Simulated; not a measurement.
# Bands of CdS along high-symmetry lines by LDA and PBE

Greenockite (CdS) (space group P6₃mc, No. 186), with a = 4.150 Å and c = 6.737 Å. The same cell and path were run with LDA and PBE. Each set has its zero at its own valence-band top.

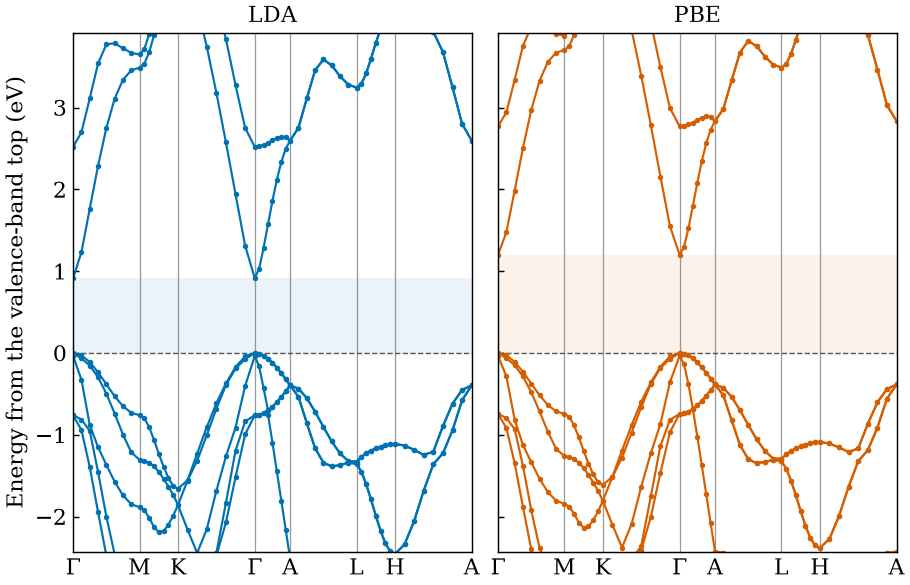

| functional | gap on the path (eV) | smallest vertical gap (eV) | valence top | conduction bottom |
| --- | --- | --- | --- | --- |
| LDA | 0.92 | 0.92 | Γ | Γ |
| PBE | 1.20 | 1.20 | Γ | Γ |

PBE gives the widest gap on this path, 1.20 eV, and LDA the narrowest, 0.92 eV: 0.28 eV apart. Both band edges stay at the same points. Spin–orbit coupling isn't included.

Values given without a source come from calculations.

Wall times of the underlying runs (CdS, 4 atoms, k-mesh 9×9×4, cutoff 420 eV), all on 2 threads of Intel Xeon Platinum 8488C (Sapphire Rapids), shared host:

| run | level | dense mesh | wall time |
| --- | --- | --- | --- |
| relaxation of atoms | PBE | – | 11 s |
| SCF, dense-mesh levels and bands, from a saved state | PBE | 18×18×10 | 23 s |
| SCF | LDA | – | 3.7 s |
| SCF, dense-mesh levels and bands, from a saved state | LDA | 18×18×10 | 22 s |
